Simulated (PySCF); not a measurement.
# BBr₃: electronic excitations at several levels of theory

How much do the electronic excitations of BBr₃ (`BrB(Br)Br`) depend on the level of theory, and what does each level cost?

The runs use PySCF 2.14.0, with density-fitted response routines of our own; the level of theory stands in each step. All values are computed, except where a source is named. Atoms are numbered from 0 throughout.

**What was measured.**

From NIST CCCBDB Release 22 (SRD 101), experimental polarizabilities, for the gas: polarisability 11.351 Å³.

How close the calculation comes is told below.

## (1) The molecule as given

4 atoms, charge 0, multiplicity 1; geometry from: GFN2-xTB.

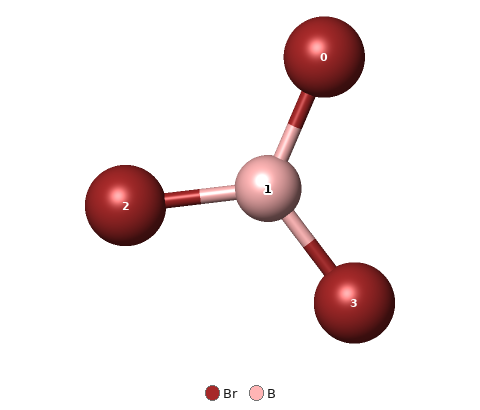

The starting geometry (bromine red, boron pink), atoms numbered.

## (2) Optimising the geometry at PBE0-D3(BJ)/def2-SVP

What the job is given:

```
{"job": {"xc": "PBE0", "basis": "def2-SVP", "d3": "d3bj", "grid": 1, "kind": "geom"}, "charge": 0, "multiplicity": 1}
Br     1.844420    -0.363940    -0.320890
B      0.005030     0.003390    -0.228920
Br    -0.642790     1.694370    -0.728590
Br    -1.186190    -1.324270     0.361050
```

The log of the run:

```text
step   0  E = -7745.55030246  max force = 0.010151
step   1  E = -7745.55083900  max force = 0.002354
step   2  E = -7745.55086981  max force = 0.000720
step   3  E = -7745.55085144  max force = 0.001470
step   4  E = -7745.55087448  max force = 0.000403
step   5  E = -7745.55087631  max force = 0.000061
optimisation converged
```

Run time: 38 s. Hardware: 1 thread, shared host.

Step by step:

```csv
step,energy from step 0 (eV),largest force component (eV/Å)
0,0.0000,0.5220
1,-0.0146,0.1210
2,-0.0154,0.0370
3,-0.0149,0.0756
4,-0.0156,0.0207
5,-0.0156,0.0031
```

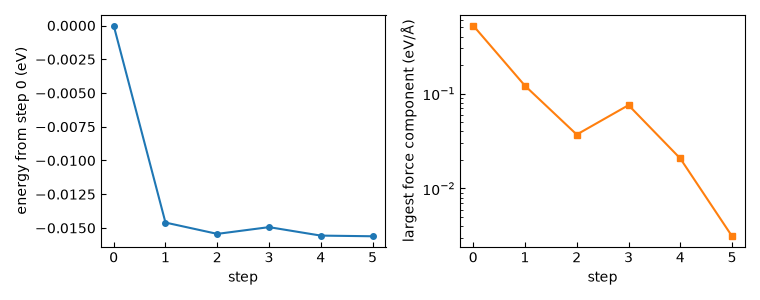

Energy and force, step by step.

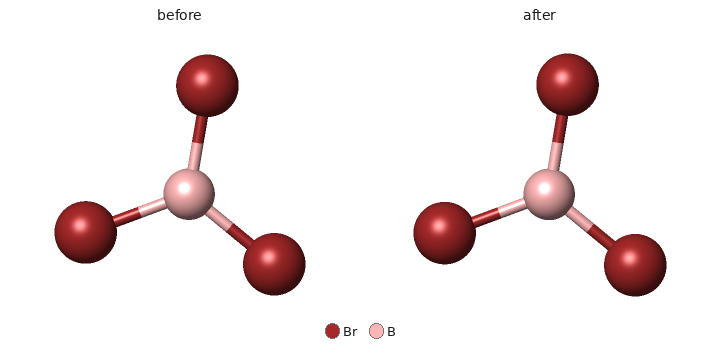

The geometry before (left) and after (right).

Close pairs (by a distance rule), those that changed most:

```csv
bond,before (Å),after (Å),change (Å)
Br0–B1,1.878,1.899,+0.021
B1–Br2,1.878,1.899,+0.021
B1–Br3,1.879,1.899,+0.020
```

The end geometry stands in the next job.

```csv
at the end point,value
point group (found at 0.08 Å tolerance),D3h
"rotational constants (GHz, main isotopes)","1.184, 1.183, 0.592"
dipole moment (D),0.00
```

## (3) Ultraviolet spectrum: PBE0/6-31G*

What the job is given:

```
{"job": {"kind": "uv", "xc": "PBE0", "basis": "6-31G*"}, "charge": 0, "multiplicity": 1}
Br     1.865886    -0.364629    -0.317954
B      0.004799     0.002520    -0.229312
Br    -0.650716     1.711656    -0.735539
Br    -1.199500    -1.339998     0.365455
```

Method: TDDFT PBE0/6-31G*, vertical, gas phase, core orbitals frozen in the response.

The log of the run:

```text
coarse grid: 27176 points
cycle   1  E = -7745.5462742404  dE = -2.640e+00  |g| = 2.899e-01  |ddm| = 2.398e+00
cycle   2  E = -7745.5095354205  dE =  3.674e-02  |g| = 4.567e-01  |ddm| = 7.894e-01
cycle   3  E = -7745.5708150578  dE = -6.128e-02  |g| = 4.972e-02  |ddm| = 5.019e-01
cycle   4  E = -7745.5711930776  dE = -3.780e-04  |g| = 4.729e-03  |ddm| = 4.348e-02
cycle   5  E = -7745.5711984895  dE = -5.412e-06  |g| = 5.886e-04  |ddm| = 6.900e-03
final grid: 50432 points
cycle   6  E = -7745.5712058025  dE = -3.988e-08  |g| = 5.068e-04  |ddm| = 1.436e-03
cycle   7  E = -7745.5712058042  dE = -1.713e-09  |g| = 4.547e-04  |ddm| = 8.453e-04
cycle   8  E = -7745.5712058312  dE = -2.702e-08  |g| = 9.328e-05  |ddm| = 4.259e-04
cycle   9  E = -7745.5712058336  dE = -2.408e-09  |g| = 5.687e-06  |ddm| = 1.017e-04
cycle  10  E = -7745.5712058337  dE = -1.455e-11  |g| = 6.074e-07  |ddm| = 1.127e-05
converged SCF energy = -7745.5712058337

Static polarisability (au): isotropic 60.290, principal 33.907 73.460 73.502

Singlet excitations
state   eV       nm        f      main configurations
  1   4.6907    264.3   0.00000   H->L 1.00
  2   5.4692    226.7   0.00000   H-3->L 1.00
  3   5.4710    226.6   0.00000   H-4->L 1.00
  4   5.9450    208.6   0.15129   H-1->L 0.96
  5   5.9458    208.5   0.15133   H-2->L 0.96
  6   7.0389    176.1   0.00000   H->L+1 0.98
  7   7.5747    163.7   0.00000   H-5->L 0.95
  8   7.6801    161.4   0.00000   H-1->L+1 0.94
  9   7.6807    161.4   0.00000   H-2->L+1 0.94
 10   7.9796    155.4   0.07289   H-3->L+1 0.94

Triplet excitations (Tamm-Dancoff, eV): 4.5321 5.0358 5.0369 5.2808
```

It took 9.4 s on 1 thread, shared host.

Frontier orbitals and where they lie:

```csv
orbital,eV,atoms
HOMO−3,-9.14,"Br2 48 %, Br3 36 %, Br0 12 %"
HOMO−2,-9.00,"Br2 51 %, Br3 48 %"
HOMO−1,-9.00,"Br0 66 %, Br3 18 %, Br2 15 %"
HOMO,-8.30,"Br0 33 %, Br3 33 %, Br2 33 %"
LUMO,-2.10,"B1 66 %, Br0 11 %, Br3 11 %"
LUMO+1,0.13,"B1 42 %, Br2 19 %, Br3 19 %"
LUMO+2,1.80,"B1 39 %, Br0 33 %, Br2 14 %"
```

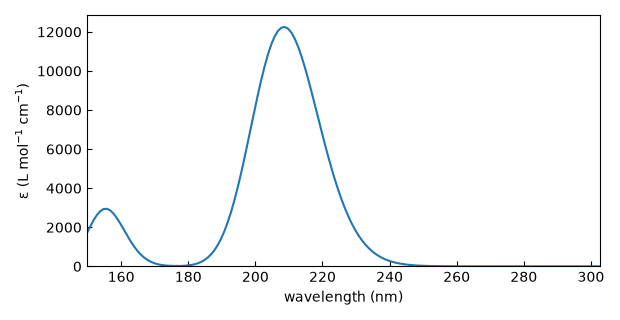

Absorption spectrum: each of the 10 states is a Gaussian band of 0.4 eV half-width at 1/e. Beyond the last state computed it falls off for lack of states.

Ground-state properties from the same run:

```csv
property,computed,measured
dipole moment (D),0.00,–
polarisability (Å³),8.93,11.35
HOMO–LUMO gap (eV),6.20,–
−ε(HOMO) (eV),8.30,–
```

Measured: gas; NIST CCCBDB Release 22 (SRD 101), experimental polarizabilities.

## (4) Ultraviolet spectrum: PBE0/def2-SVP

What the job is given:

```
{"job": {"kind": "uv", "xc": "PBE0", "basis": "def2-SVP"}, "charge": 0, "multiplicity": 1}
Br     1.865886    -0.364629    -0.317954
B      0.004799     0.002520    -0.229312
Br    -0.650716     1.711656    -0.735539
Br    -1.199500    -1.339998     0.365455
```

Level: TDDFT PBE0/def2-SVP, vertical, gas phase, core orbitals frozen in the response.

The log of the run:

```text
coarse grid: 27176 points
cycle   1  E = -7745.5221448817  dE = -2.719e+00  |g| = 2.815e-01  |ddm| = 2.429e+00
cycle   2  E = -7745.4859282946  dE =  3.622e-02  |g| = 4.473e-01  |ddm| = 7.580e-01
cycle   3  E = -7745.5453089424  dE = -5.938e-02  |g| = 5.046e-02  |ddm| = 5.053e-01
cycle   4  E = -7745.5456851605  dE = -3.762e-04  |g| = 5.072e-03  |ddm| = 3.408e-02
cycle   5  E = -7745.5456889563  dE = -3.796e-06  |g| = 1.537e-03  |ddm| = 7.496e-03
final grid: 50432 points
cycle   6  E = -7745.5456994711  dE = -1.580e-07  |g| = 1.371e-03  |ddm| = 3.199e-03
cycle   7  E = -7745.5456994321  dE =  3.906e-08  |g| = 1.285e-03  |ddm| = 2.327e-03
cycle   8  E = -7745.5456997094  dE = -2.773e-07  |g| = 3.322e-04  |ddm| = 1.330e-03
cycle   9  E = -7745.5456997396  dE = -3.026e-08  |g| = 1.307e-05  |ddm| = 3.500e-04
cycle  10  E = -7745.5456997397  dE = -4.911e-11  |g| = 6.975e-07  |ddm| = 1.977e-05
converged SCF energy = -7745.5456997397

Static polarisability (au): isotropic 57.981, principal 35.894 69.005 69.045

Singlet excitations
state   eV       nm        f      main configurations
  1   4.7225    262.5   0.00000   H->L 1.00
  2   5.5084    225.1   0.00000   H-3->L 1.00
  3   5.5101    225.0   0.00000   H-4->L 1.00
  4   6.0374    205.4   0.13731   H-1->L 0.95
  5   6.0383    205.3   0.13735   H-2->L 0.95
  6   7.4799    165.8   0.00000   H->L+1 0.99
  7   7.6348    162.4   0.00000   H-5->L 0.96
  8   8.0971    153.1   0.00000   H-1->L+1 0.88
  9   8.0976    153.1   0.00000   H-2->L+1 0.88
 10   8.2474    150.3   0.00000   H-6->L 0.93

Triplet excitations (Tamm-Dancoff, eV): 4.5520 5.0582 5.0593 5.3099
```

Run time: 9.1 s. Hardware: 1 thread, shared host.

This run: HOMO -8.21 eV, LUMO -1.98 eV; lowest singlet 4.72 eV.

## (5) TDDFT and polarisability: PBE0/def2-TZVP

What the job is given:

```
{"job": {"kind": "uv", "xc": "PBE0", "basis": "def2-TZVP"}, "charge": 0, "multiplicity": 1}
Br     1.865886    -0.364629    -0.317954
B      0.004799     0.002520    -0.229312
Br    -0.650716     1.711656    -0.735539
Br    -1.199500    -1.339998     0.365455
```

Method: TDDFT PBE0/def2-TZVP, vertical, gas phase, core orbitals frozen in the response.

The log of the run:

```text
coarse grid: 27176 points
cycle   1  E = -7746.4775983778  dE = -2.658e+00  |g| = 4.874e-01  |ddm| = 2.152e+00
cycle   2  E = -7746.4603978257  dE =  1.720e-02  |g| = 4.490e-01  |ddm| = 5.760e-01
cycle   3  E = -7746.4948107764  dE = -3.441e-02  |g| = 1.821e-01  |ddm| = 4.043e-01
cycle   4  E = -7746.5033665268  dE = -8.556e-03  |g| = 1.109e-02  |ddm| = 1.239e-01
cycle   5  E = -7746.5033906842  dE = -2.416e-05  |g| = 3.413e-03  |ddm| = 1.183e-02
cycle   6  E = -7746.5033928628  dE = -2.179e-06  |g| = 2.136e-04  |ddm| = 3.331e-03
final grid: 50432 points
cycle   7  E = -7746.5034415490  dE = -1.785e-08  |g| = 9.128e-05  |ddm| = 4.836e-04
cycle   8  E = -7746.5034415494  dE = -4.184e-10  |g| = 8.316e-05  |ddm| = 1.367e-04
cycle   9  E = -7746.5034415508  dE = -1.417e-09  |g| = 3.328e-05  |ddm| = 7.758e-05
cycle  10  E = -7746.5034415511  dE = -2.819e-10  |g| = 4.184e-06  |ddm| = 2.331e-05
converged SCF energy = -7746.5034415511

Static polarisability (au): isotropic 72.023, principal 49.946 83.045 83.076

Singlet excitations
state   eV       nm        f      main configurations
  1   4.6907    264.3   0.00000   H->L 1.00
  2   5.4553    227.3   0.00000   H-3->L 1.00
  3   5.4571    227.2   0.00000   H-4->L 1.00
  4   5.9182    209.5   0.12996   H-1->L 0.95
  5   5.9191    209.5   0.13002   H-2->L 0.95
  6   7.0292    176.4   0.00000   H->L+1 0.98
  7   7.5310    164.6   0.00000   H-5->L 0.95
  8   7.6475    162.1   0.00000   H-1->L+1 0.94
  9   7.6480    162.1   0.00000   H-2->L+1 0.94
 10   7.9437    156.1   0.10763   H-3->L+1 0.94

Triplet excitations (Tamm-Dancoff, eV): 4.5257 5.0122 5.0134 5.2560
```

Run time: 22 s. Hardware: 1 thread, shared host.

In short: HOMO -8.31 eV, LUMO -2.11 eV; lowest singlet 4.69 eV.

## (6) TDDFT and polarisability: PBE0/aug-cc-pVDZ

What the job is given:

```
{"job": {"kind": "uv", "xc": "PBE0", "basis": "aug-cc-pVDZ"}, "charge": 0, "multiplicity": 1}
Br     1.865886    -0.364629    -0.317954
B      0.004799     0.002520    -0.229312
Br    -0.650716     1.711656    -0.735539
Br    -1.199500    -1.339998     0.365455
```

Method: TDDFT PBE0/aug-cc-pVDZ, vertical, gas phase, core orbitals frozen in the response.

The log of the run:

```text
coarse grid: 27176 points
cycle   1  E = -7746.4023286515  dE = -2.585e+00  |g| = 2.467e-01  |ddm| = 3.702e+00
cycle   2  E = -7746.3667963576  dE =  3.553e-02  |g| = 4.370e-01  |ddm| = 1.252e+00
cycle   3  E = -7746.4232954487  dE = -5.650e-02  |g| = 1.622e-02  |ddm| = 7.456e-01
cycle   4  E = -7746.4233707376  dE = -7.529e-05  |g| = 5.775e-03  |ddm| = 4.003e-02
cycle   5  E = -7746.4233807302  dE = -9.993e-06  |g| = 1.117e-03  |ddm| = 1.366e-02
final grid: 50432 points
cycle   6  E = -7746.4233898863  dE = -1.715e-07  |g| = 6.751e-04  |ddm| = 4.542e-03
cycle   7  E = -7746.4233899116  dE = -2.538e-08  |g| = 5.241e-04  |ddm| = 2.869e-03
cycle   8  E = -7746.4233899747  dE = -6.308e-08  |g| = 1.945e-04  |ddm| = 1.220e-03
cycle   9  E = -7746.4233899860  dE = -1.126e-08  |g| = 3.342e-06  |ddm| = 3.263e-04
cycle  10  E = -7746.4233899860  dE = -1.637e-11  |g| = 1.061e-06  |ddm| = 1.146e-05
converged SCF energy = -7746.4233899860

Static polarisability (au): isotropic 76.466, principal 54.098 87.637 87.664

Singlet excitations
state   eV       nm        f      main configurations
  1   4.6612    266.0   0.00000   H->L 1.00
  2   5.4501    227.5   0.00000   H-3->L 1.00
  3   5.4519    227.4   0.00000   H-4->L 1.00
  4   5.8848    210.7   0.13222   H-1->L 0.95
  5   5.8856    210.7   0.13229   H-2->L 0.95
  6   6.7641    183.3   0.00000   H->L+1 0.94
  7   7.4035    167.5   0.00000   H-1->L+1 0.90
  8   7.4041    167.5   0.00000   H-2->L+1 0.90
  9   7.4394    166.7   0.00000   H->L+2 0.94
 10   7.5306    164.6   0.00000   H-5->L 0.95

Triplet excitations (Tamm-Dancoff, eV): 4.5019 5.0082 5.0094 5.2581
```

Wall time 15 s (1 thread, shared host).

This run: HOMO -8.34 eV, LUMO -2.18 eV; lowest singlet 4.66 eV.

## (7) Excited states and response: PBE0/aug-cc-pVTZ

What the job is given:

```
{"job": {"kind": "uv", "xc": "PBE0", "basis": "aug-cc-pVTZ"}, "charge": 0, "multiplicity": 1}
Br     1.865886    -0.364629    -0.317954
B      0.004799     0.002520    -0.229312
Br    -0.650716     1.711656    -0.735539
Br    -1.199500    -1.339998     0.365455
```

With the program's defaults for keys left out, this is: TDDFT PBE0/aug-cc-pVTZ, vertical, gas phase, core orbitals frozen in the response.

The log of the run:

```text
coarse grid: 27176 points
cycle   1  E = -7746.6192266520  dE = -2.624e+00  |g| = 3.859e-01  |ddm| = 4.763e+00
cycle   2  E = -7746.5997927007  dE =  1.943e-02  |g| = 4.005e-01  |ddm| = 1.104e+00
cycle   3  E = -7746.6358034003  dE = -3.601e-02  |g| = 1.574e-01  |ddm| = 7.213e-01
cycle   4  E = -7746.6419148555  dE = -6.111e-03  |g| = 8.835e-03  |ddm| = 1.835e-01
cycle   5  E = -7746.6419303325  dE = -1.548e-05  |g| = 2.738e-03  |ddm| = 1.272e-02
cycle   6  E = -7746.6419318387  dE = -1.506e-06  |g| = 2.452e-04  |ddm| = 3.343e-03
final grid: 50432 points
cycle   7  E = -7746.6419205146  dE = -1.850e-08  |g| = 1.067e-04  |ddm| = 1.327e-03
cycle   8  E = -7746.6419205161  dE = -1.497e-09  |g| = 7.402e-05  |ddm| = 2.304e-04
cycle   9  E = -7746.6419205171  dE = -1.068e-09  |g| = 2.503e-05  |ddm| = 7.911e-05
cycle  10  E = -7746.6419205173  dE = -1.819e-10  |g| = 6.120e-06  |ddm| = 4.171e-05
converged SCF energy = -7746.6419205173

Static polarisability (au): isotropic 78.598, principal 56.312 89.727 89.754

Singlet excitations
state   eV       nm        f      main configurations
  1   4.6660    265.7   0.00000   H->L 1.00
  2   5.4318    228.3   0.00000   H-3->L 1.00
  3   5.4335    228.2   0.00000   H-4->L 1.00
  4   5.8680    211.3   0.12996   H-1->L 0.95
  5   5.8689    211.3   0.13003   H-2->L 0.95
  6   6.7690    183.2   0.00000   H->L+1 0.91
  7   7.3490    168.7   0.00000   H->L+2 0.91
  8   7.3917    167.7   0.00000   H-1->L+1 0.86
  9   7.3922    167.7   0.00000   H-2->L+1 0.86
 10   7.4989    165.3   0.00000   H-5->L 0.95

Triplet excitations (Tamm-Dancoff, eV): 4.5041 4.9906 4.9918 5.2351
```

Run time: 38 s. Hardware: 1 thread, shared host.

In short: HOMO -8.33 eV, LUMO -2.16 eV; lowest singlet 4.67 eV.

## (8) Excited states and response: PBE0/def2-TZVPD

What the job is given:

```
{"job": {"kind": "uv", "xc": "PBE0", "basis": "def2-TZVPD"}, "charge": 0, "multiplicity": 1}
Br     1.865886    -0.364629    -0.317954
B      0.004799     0.002520    -0.229312
Br    -0.650716     1.711656    -0.735539
Br    -1.199500    -1.339998     0.365455
```

With the program's defaults for keys left out, this is: TDDFT PBE0/def2-TZVPD, vertical, gas phase, core orbitals frozen in the response.

The log of the run:

```text
coarse grid: 27176 points
cycle   1  E = -7746.4786688985  dE = -2.659e+00  |g| = 4.906e-01  |ddm| = 2.153e+00
cycle   2  E = -7746.4611726142  dE =  1.750e-02  |g| = 4.524e-01  |ddm| = 5.943e-01
cycle   3  E = -7746.4959294657  dE = -3.476e-02  |g| = 1.832e-01  |ddm| = 4.109e-01
cycle   4  E = -7746.5045980090  dE = -8.669e-03  |g| = 1.114e-02  |ddm| = 1.272e-01
cycle   5  E = -7746.5046223160  dE = -2.431e-05  |g| = 3.491e-03  |ddm| = 1.287e-02
cycle   6  E = -7746.5046245987  dE = -2.283e-06  |g| = 2.165e-04  |ddm| = 3.449e-03
final grid: 50432 points
cycle   7  E = -7746.5046732437  dE = -1.845e-08  |g| = 9.319e-05  |ddm| = 6.345e-04
cycle   8  E = -7746.5046732441  dE = -4.384e-10  |g| = 8.599e-05  |ddm| = 1.538e-04
cycle   9  E = -7746.5046732457  dE = -1.502e-09  |g| = 3.366e-05  |ddm| = 8.397e-05
cycle  10  E = -7746.5046732459  dE = -2.874e-10  |g| = 4.430e-06  |ddm| = 2.431e-05
converged SCF energy = -7746.5046732459

Static polarisability (au): isotropic 78.774, principal 56.456 89.920 89.946

Singlet excitations
state   eV       nm        f      main configurations
  1   4.6614    266.0   0.00000   H->L 1.00
  2   5.4276    228.4   0.00000   H-3->L 1.00
  3   5.4293    228.4   0.00000   H-4->L 1.00
  4   5.8668    211.3   0.13026   H-1->L 0.95
  5   5.8677    211.3   0.13033   H-2->L 0.95
  6   6.7698    183.1   0.00000   H->L+1 0.91
  7   7.3593    168.5   0.00000   H->L+2 0.91
  8   7.3947    167.7   0.00000   H-1->L+1 0.86
  9   7.3953    167.7   0.00000   H-2->L+1 0.86
 10   7.4967    165.4   0.00000   H-5->L 0.95

Triplet excitations (Tamm-Dancoff, eV): 4.5002 4.9894 4.9905 5.2314
```

It took 32 s on 1 thread, shared host.

Key values: HOMO -8.33 eV, LUMO -2.16 eV; lowest singlet 4.66 eV.

## (9) Side by side: electronic excitations

Excitations and ground-state properties, with basis size and wall time:

```csv
run,lowest singlet (eV),brightest (eV),f,gap (eV),α (Å³),μ (D),functions,time
PBE0/6-31G*,4.69,5.95,0.151,6.20,8.93,0.00,110,9.4 s
PBE0/def2-SVP,4.72,6.04,0.137,6.23,8.59,0.00,110,9.1 s
PBE0/def2-TZVP,4.69,5.92,0.130,6.20,10.67,0.00,175,22 s
PBE0/aug-cc-pVDZ,4.66,5.89,0.132,6.16,11.33,0.00,131,15 s
PBE0/aug-cc-pVTZ,4.67,5.87,0.130,6.17,11.65,0.00,223,38 s
PBE0/def2-TZVPD,4.66,5.87,0.130,6.16,11.67,0.00,208,32 s
```

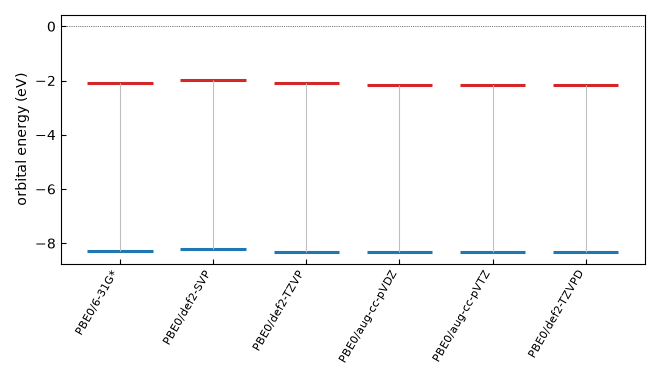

HOMO (blue) and LUMO (red) run by run.

Measured polarisability: 11.35 Å³ (gas; NIST CCCBDB Release 22 (SRD 101), experimental polarizabilities).

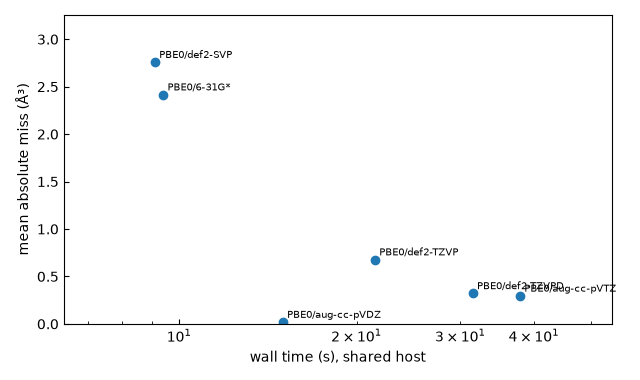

Cost against miss for the measured polarisability.

## (10) Results

| quantity | value |
| --- | --- |
| point group | D3h |
| rotational constants (main isotopes) | 1.18, 1.18, 0.59 GHz |
| lowest singlet (PBE0/6-31G*) | 4.69 eV (264 nm), f = 0.000 |
| brightest single state of those computed | state 5, 5.95 eV, f = 0.151 |
| lowest triplet | 4.53 eV |
| range of the lowest singlet | 4.66 to 4.72 eV |

In words: Single values in the summary come from the first run of each kind that ended normally (PBE0/6-31G*), which need not be the best level. Over 5 steps the energy fell by 0.016 eV; of the close pairs, Br0–B1 changed most, 1.878 to 1.899 Å. The first singlet state (HOMO→LUMO 1.00) lies at 4.69 eV and is dark; of the 10 states computed, the strongest absorption comes from states 4 to 5 together at 5.95 eV. The lowest triplet lies 0.16 eV below the lowest singlet (triplets in Tamm-Dancoff, singlets in full TDDFT). The polarisability is 21 % below the measured 11.35 Å³. The lowest singlet runs from 4.66 eV (PBE0/aug-cc-pVDZ) to 4.72 eV (PBE0/def2-SVP), while the orbital gap spans 6.16 to 6.23 eV. The lowest state need not be the same one in every run. For the measured polarisability, PBE0/aug-cc-pVDZ misses least (0.02 Å³, 15 s) and PBE0/def2-SVP most (2.76 Å³, 9.1 s). One molecule ranks no method: errors cancel, and vibration and temperature are missing from all runs.
